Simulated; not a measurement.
In doubt: masses and optical values from hybrid runs of this build are listed as unsure (in some of the runs), which bears on the screening that GW takes from such a start.

Consider BiOBr (P4/nmm).

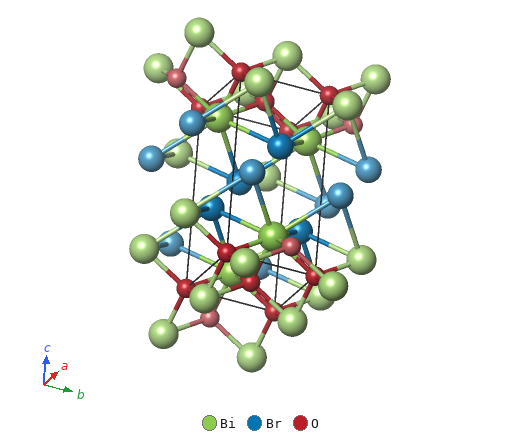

The structure (bismuth green, bromine blue, oxygen red). Some periodic images of atoms are drawn too.

The database entry behind the starting cell differs from later determinations by our own check (0.1 to 0.3 % short, probably kX units), so it need not match the best structure at ambient conditions.

It takes space group P4/nmm (No. 129, tetragonal). The conventional cell has a = 3.916 Å, b = 3.916 Å, c = 8.077 Å, α = 90.00°, β = 90.00°, γ = 90.00°. Nearest to Bi lie 4 O at 2.32 Å and 4 Br at 3.18 Å. Nearest to Br lie 4 Bi at 3.18 Å. Nearest to O lie 4 Bi at 2.32 Å. Farther neighbours and most contacts between anions are not listed.

```cif
data_structure
_symmetry_space_group_name_H-M 'P 1'
_symmetry_Int_Tables_number 1
_cell_length_a 3.9160
_cell_length_b 3.9160
_cell_length_c 8.0770
_cell_angle_alpha 90.000
_cell_angle_beta 90.000
_cell_angle_gamma 90.000
_cell_volume 123.86
loop_
_atom_site_label
_atom_site_type_symbol
_atom_site_fract_x
_atom_site_fract_y
_atom_site_fract_z
_atom_site_occupancy
Bi1 Bi 0.00000 0.50000 0.15400 1
Bi2 Bi 0.50000 0.00000 0.84600 1
Br3 Br 0.00000 0.50000 0.65300 1
Br4 Br 0.50000 0.00000 0.34700 1
O5 O 0.00000 0.00000 0.00000 1
O6 O 0.50000 0.50000 0.00000 1
```

The cell and positions come from the Crystallography Open Database and are kept as given unless a step says otherwise. Spin-orbit coupling is left out unless a run names it. PAW set soft_2, made with PBE.

Gaps computed with an electronic-structure code without a self-energy: HSE06 3.04 eV, r2SCAN 2.55 eV and PBE0 3.71 eV.

What gap should G0W0 on HSE06 give (4×4×2 mesh, 795 empty bands, screening to 200 eV, default PAW files)?

About 3.72 eV: on its mesh the run moves the gap from 3.19 eV by +0.53 eV. Among the scalar-relativistic levels given, PBE0 is nearest (−0.01 eV). Bands and cutoff are finite, so the gap is not at the basis limit. The miss can reach some tenths of an eV and take either sign; the mesh is an error of its own. The 4×4×2 mesh is coarse for this cell (its supercell is 16 Å along the shortest edge). The RPA ε∞ on it, from the HSE06 start, is 4.29 and 5.55; such meshes misread the long-range screening, most where the gap is narrow. Where an edge is built on 6p states of lead, bismuth or thallium, scalar-relativistic gaps usually stand too wide, by a few tenths to over one eV. The many-body steps are scalar-relativistic: spin-orbit coupling is not in them.

Wall times in the study that this comes from, which may hold more runs than are used here (BiBrO, 6 atoms), all on 1 × NVIDIA H100 80GB HBM3 (shared by up to 3 runs) with 3 threads of AMD EPYC 7R13 (Zen 3), shared host:

| run | level | k-mesh | cutoff | empty bands | screening cutoff | frequencies | wall time |
| --- | --- | --- | --- | --- | --- | --- | --- |
| SCF and bands | HSE06 | 4×4×2 | 420 eV | – | – | – | 19 s |
| SCF and bands | r2SCAN | 6×6×4 | 500 eV | – | – | – | 8.3 s |
| G0W0 | HSE06 | 4×4×2 | 420 eV | 795 | 200 eV | contour deformation | 81 s |
| SCF and bands | PBE0 | 4×4×2 | 420 eV | – | – | – | 18 s |

[Paths, hosts, dates, memory and timing lines, banners, echoed tables and standing remarks are left out of the program output.]

[Logs are printed without paths, hosts, clocks, repeated set-up lines and the standing remarks that a program may print on its own settings, such as how far it seeks lower states.]

[Runs of the session that timed out or met a known fault of the program may be left out.]

[Cells called generated may have been cut or substituted from an entry of the Crystallography Open Database or the Materials Project.]

[Hosts, paths, dates, database ids (printed as entryN), source tags and the programs' standing remarks are cut or masked in the printed files.]
